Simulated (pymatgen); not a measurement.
# What a change of the lattice constants does to the lines of RhSi

RhSi (space group P2₁3, No. 198); a = 4.686 Å (computed by DFT). Kinematic patterns for Cu Kα₁ radiation (1.5406 Å), computed for this cell and for copies with all axes scaled by −2.0 % and +0.5 %.

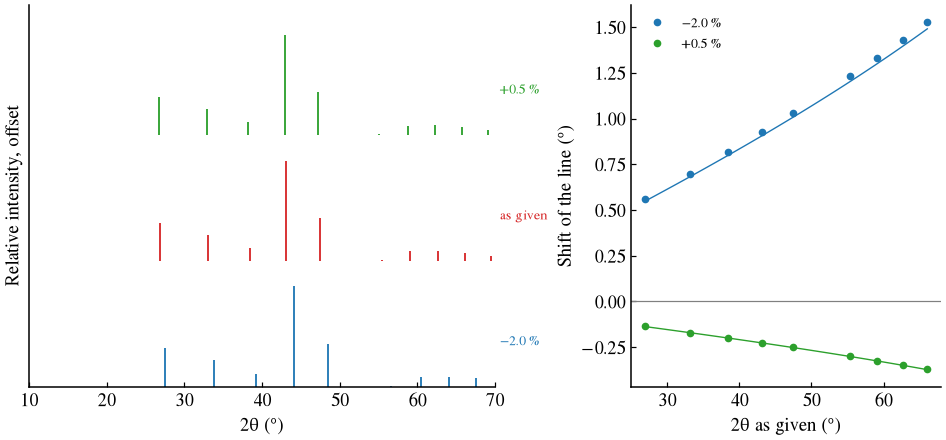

When every axis shrinks by 2.0 %, (110) at 26.88° moves by 0.56° and (311) at 66.07° by 1.53°. Differentiating Bragg's law gives Δ(2θ) = −2 tan θ · Δd/d (the curves on the right), so the same strain shifts lines at high angles most. That's why lattice constants are best taken from them.

Measured cost of the runs behind these results (pymatgen, X-ray powder pattern, SiRh): 3 runs, 4.1 to 6.2 s each, on 1 thread of AMD EPYC 7R43 (Zen 3), shared host.
